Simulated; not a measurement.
# Cu: a frozen normal mode, part 2 of 2

This session takes Cu and sets out to trace the energy along mode 6.

DFT PBEsol, scalar-relativistic, plane waves, PAW.

## Step 9: Point x = 0.188 Å

The input, input.yaml:

```yaml
crystal:
  lattice:
    - [0.0, -1.8075, -1.8075]
    - [0.0, 1.8075, -1.8075]
    - [3.615, 0.0, 0.0]
  atoms:
    - { symbol: Cu, position: [0.5, 0.5, 0.5518672199] }
    - { symbol: Cu, position: [0.0, 0.0, -0.0518672199] }
basis:
  ecutwfc: 420
kpoints:
  mp_grid: { grid: [18, 18, 14] }
hamiltonian:
  xc: pbesol
scf:
  occupations: { method: gaussian, width: 0.15 }
output:
  forces: true
  stress: true
  eigenvalues: true
  write_density: true
  write_potential: true
  elf: true
  volumetric_format: npy
```

Command:

```console
dft run input.yaml --threads 2 --pin off --max-ram 5120MiB --backend cpu --events-out ev --progress --plain --runs-dir out
```

What it wrote, cut to the lines that bear on the results:

```text
Warning: RAYON_NUM_THREADS=2 ignored (pool sized by the plan → 2); use --threads N
[...]
Pseudopotentials: kind: paw
Pseudopotential: Cu, paw, valence charge 19, recommended cutoff 420 eV (normal), Cu.paw
Functional definition: PBEsol
[...]
Crystal: 2 atoms, lattice volume = 23.621 Å³
Basis set: ecut = 420 eV, 481 PW (Γ), exchange–correlation on 36×36×50 points (8 copies of the dense FFT grid, shifted against one another)
Bands: 23, of which v1, the nominal top of the filled ones, is band 19 counted from 1 (18 counted from 0)
Symmetry: 16 space group operations
Space group: P4/nmm (ITA 129), of the structure as read, at distance tolerance 2.9e-5 Å
k-points: 440 of 4536
[...]
SCF iter   1: F=—  HF=-13177.067532 eV  |F-HF|=—  |Δ(HF+E_count)|=         —  Δρ=2.05e-2  dr2=5.19e-2  ethr=1.77e-3  ⟨swp⟩=4.9  Hψ=36830  notcnv=0
[...]
SCF iter   6: F=-13177.055837 eV  HF=-13177.055837 eV  |F-HF|=5.76e-9  |Δ(HF+E_count)|=   4.06e-7  Δρ=3.54e-6  dr2=3.47e-9  ethr=2.29e-10  ⟨swp⟩=9.3  Hψ=72129  notcnv=0
[...]
SCF converged after 6 iterations
Free energy (F): -13177.055837 eV
[...]
E sigma→0 (E₀):  -13177.052428 eV
Entropy (-TS):   -0.006818 eV (-3.409 meV/atom)
Fermi energy:    16.630795 eV
[...]
--- Forces (eV/Å), atoms counted from 1 ---
  atom   1  Cu    -2.65590238    -0.00000000    -0.00000000
  atom   2  Cu     2.65590238     0.00000000    -0.00000000
[...]
--- Stress (GPa, compression-positive) ---
        5.134910       0.000000       0.000000
        0.000000       7.415915      -0.000000
        0.000000      -0.000000       7.415915
  P = ⅓ Tr σ = 6.6556 GPa (66.556 kbar)
--- Band table (eV; the first three rows and the last of 440) ---
  k-point 0: bands = ["-95.7363", "-95.6958", "-53.3010", "-53.2651", "-53.2651", "-53.1745", "-53.1745", "-53.1652", "7.0911", "11.5372", "11.8033", "13.4350", "13.4350", "13.7098", "14.1098", "14.2199", "15.0659", "15.0822", "15.0822", "18.7692", "23.0719", "29.5535", "29.5535"]
[...]
```

Run time: 3 s. Hardware: 2 threads of AMD EPYC 9R45 (Zen 5), shared host; peak memory 0.52 GiB.

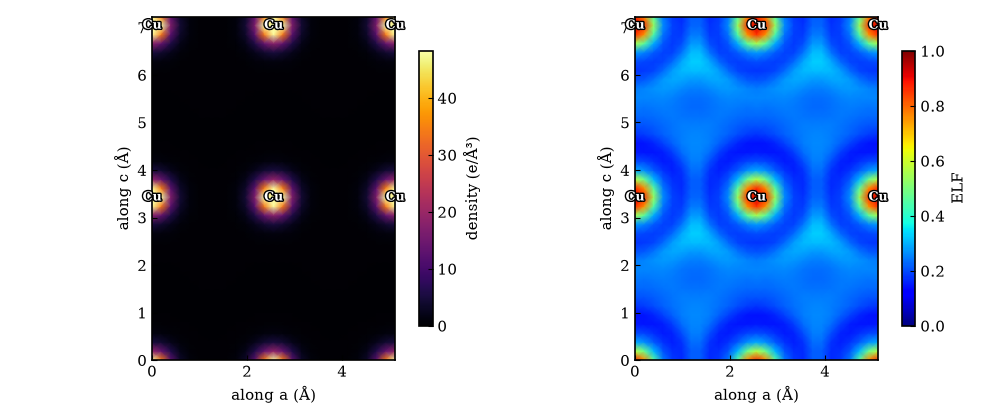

Density (left) and ELF (right) in a lattice plane of the grid's cell (edges 2.56 and 3.62 Å, at 0.000 of the third edge), which holds Cu. Only atoms in the plane are labelled; the density scale stops at 48.26 e/Å³. Both are smooth fields of the valence electrons: close to the nuclei they are not physical.

## Step 10: x = 0.113 Å

Changes to input.yaml since step 9:

```diff
@@ -6,4 +6,4 @@
   atoms:
-    - { symbol: Cu, position: [0.5, 0.5, 0.5518672199] }
-    - { symbol: Cu, position: [0.0, 0.0, -0.0518672199] }
+    - { symbol: Cu, position: [0.5, 0.5, 0.531120332] }
+    - { symbol: Cu, position: [0.0, 0.0, -0.031120332] }
 basis:
```

Command:

```console
dft run input.yaml --threads 2 --pin off --max-ram 5120MiB --backend cpu --events-out ev --progress --plain --runs-dir out
```

What it wrote, cut to the lines that bear on the results:

```text
Warning: RAYON_NUM_THREADS=2 ignored (pool sized by the plan → 2); use --threads N
[...]
[... 3 set-up lines as earlier in the session ...]
[...]
Crystal: 2 atoms, lattice volume = 23.621 Å³
Basis set: ecut = 420 eV, 481 PW (Γ), exchange–correlation on 36×36×50 points (8 copies of the dense FFT grid, shifted against one another)
Bands: 23, of which v1, the nominal top of the filled ones, is band 19 counted from 1 (18 counted from 0)
[... 2 set-up lines as earlier in the session ...]
k-points: 440 of 4536
[...]
SCF iter   1: F=—  HF=-13177.376408 eV  |F-HF|=—  |Δ(HF+E_count)|=         —  Δρ=2.06e-2  dr2=5.24e-2  ethr=1.77e-3  ⟨swp⟩=5.0  Hψ=37052  notcnv=0
[...]
SCF iter   6: F=-13177.364543 eV  HF=-13177.364543 eV  |F-HF|=5.19e-9  |Δ(HF+E_count)|=   1.17e-7  Δρ=5.04e-6  dr2=1.45e-9  ethr=2.13e-10  ⟨swp⟩=6.6  Hψ=65461  notcnv=0
the search or the solves at the SCF's close seem to have found levels that the self-consistency loop had missed (the run counts 1). By its estimate they hold under 1e-12 electrons; where the run keeps them, the occupations were computed again with them
[...]
SCF converged after 6 iterations
Free energy (F): -13177.364543 eV
[...]
E sigma→0 (E₀):  -13177.361223 eV
Entropy (-TS):   -0.006639 eV (-3.319 meV/atom)
Fermi energy:    16.604792 eV
[...]
--- Forces (eV/Å), atoms counted from 1 ---
  atom   1  Cu    -1.49088679    -0.00000000     0.00000000
  atom   2  Cu     1.49088679     0.00000000     0.00000000
[...]
--- Stress (GPa, compression-positive) ---
       -2.216631       0.000000       0.000000
        0.000000      -1.560780       0.000000
        0.000000      -0.000000      -1.560780
  P = ⅓ Tr σ = -1.7794 GPa (-17.794 kbar)
--- Band table (eV; the first three rows and the last of 440) ---
[... band rows left out ...]
[...]
```

Run time: 3 s. Hardware: 2 threads of AMD EPYC 9R45 (Zen 5), shared host; peak memory 0.53 GiB.

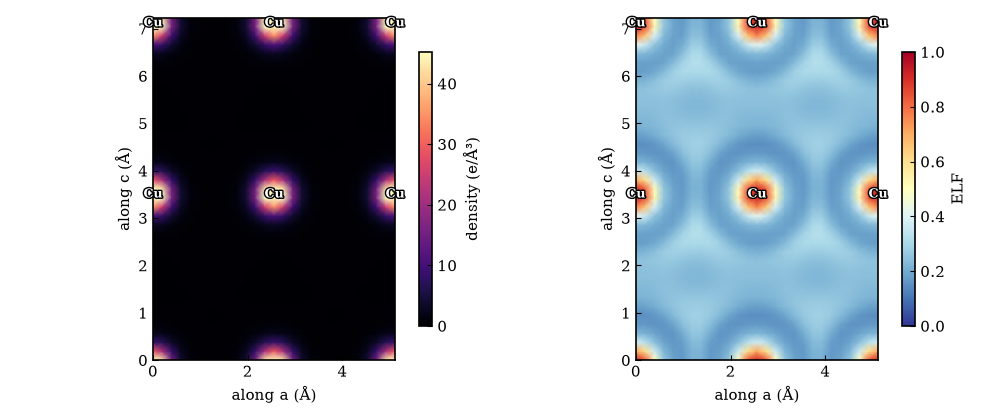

Density (left) and ELF (right) in a lattice plane of the grid's cell (edges 2.56 and 3.62 Å, at 0.000 of the third edge), which holds Cu. Only atoms in the plane are labelled; the density scale stops at 45.22 e/Å³. Both are smooth fields of the valence electrons: close to the nuclei they are not physical.

## Step 11: At x = 0.037 Å

The input, input.yaml:

```yaml
crystal:
  lattice:
    - [0.0, -1.8075, -1.8075]
    - [0.0, 1.8075, -1.8075]
    - [3.615, 0.0, 0.0]
  atoms:
    - { symbol: Cu, position: [0.5, 0.5, 0.510373444] }
    - { symbol: Cu, position: [0.0, 0.0, -0.010373444] }
basis:
  ecutwfc: 420
kpoints:
  mp_grid: { grid: [18, 18, 14] }
hamiltonian:
  xc: pbesol
scf:
  occupations: { method: gaussian, width: 0.15 }
output:
  forces: true
  stress: true
  eigenvalues: true
```

Command:

```console
dft run input.yaml --threads 2 --pin off --max-ram 5120MiB --backend cpu --events-out ev --progress --plain --runs-dir out
```

What it wrote, cut to the lines that bear on the results:

```text
[...]
SCF converged after 6 iterations
Free energy (F): -13177.510825 eV
[...]
E sigma→0 (E₀):  -13177.507432 eV
Entropy (-TS):   -0.006785 eV (-3.393 meV/atom)
Fermi energy:    16.594275 eV
[...]
--- Forces (eV/Å), atoms counted from 1 ---
  atom   1  Cu    -0.47807620    -0.00000000     0.00000000
  atom   2  Cu     0.47807620     0.00000000     0.00000000
[...]
--- Stress (GPa, compression-positive) ---
       -6.231983       0.000000      -0.000000
        0.000000      -5.824686       0.000000
        0.000000       0.000000      -5.824686
  P = ⅓ Tr σ = -5.9605 GPa (-59.605 kbar)
--- Band table (eV; the first three rows and the last of 440) ---
  k-point 0: bands = ["-95.6728", "-95.6535", "-53.2400", "-53.1775", "-53.1775", "-53.1351", "-53.1340", "-53.1340", "7.1351", "11.6880", "12.1504", "13.5723", "13.5723", "13.5855", "14.4114", "14.4138", "14.9866", "15.1388", "15.1388", "18.0237", "23.6444", "29.5598", "29.5598"]
[...]
```

It took 2.1 s on 2 threads of AMD EPYC 9R45 (Zen 5), shared host; peak memory 0.52 GiB.

## Step 12: All points together

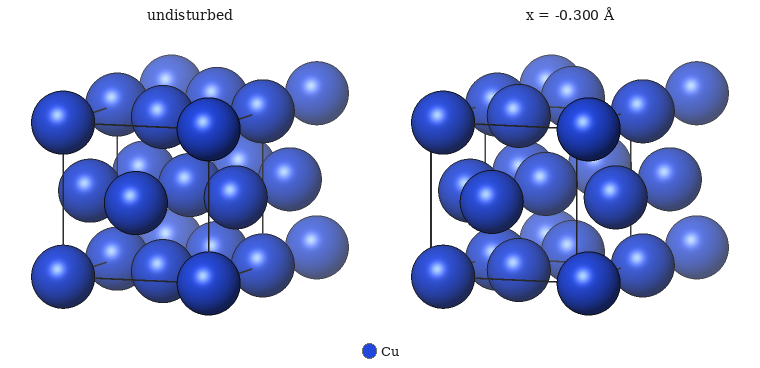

The undisturbed cell and the costliest point of the scan, at one scale, with neighbouring cells.

All points in order; energies are free energies above the reference cell:

```tsv
x (Å)	ΔE (meV/cell)	force along the mode (eV/Å)	pressure (GPa)
-0.300	1300.4	9.558	27.6
-0.150	296.7	4.101	1.9
0.000	0.0	0.000	-6.5
0.037	17.9	-0.956	-6.0
0.075	72.1	-1.941	-4.4
0.113	164.2	-2.982	-1.8
0.188	472.9	-5.312	6.7
0.225	696.3	-6.621	12.5
0.263	970.8	-8.037	19.5
```

Not run, since symmetry makes them alike: 0.300 repeats -0.300, -0.225 repeats 0.225, 0.150 repeats -0.150, -0.075 repeats 0.075. Energy, pressure and gap are the same there.

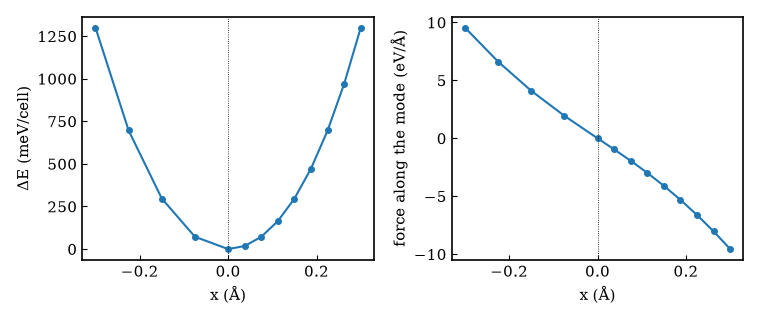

ΔE and force along the mode along the scan; points alike by symmetry are filled in.

## Step 13: Outcome

This closing draws on all 2 parts.

| quantity | value |
| --- | --- |
| harmonic wavenumber of the mode | 233 cm⁻¹ |
| the same from the force at an amplitude of 0.037 Å | 234 cm⁻¹ |

**Reading.** The force at the smallest amplitude gives 234 cm⁻¹ against 233 cm⁻¹ from the phonon run, so the curve is close to a parabola there. No sampled point lies below the undisturbed cell.
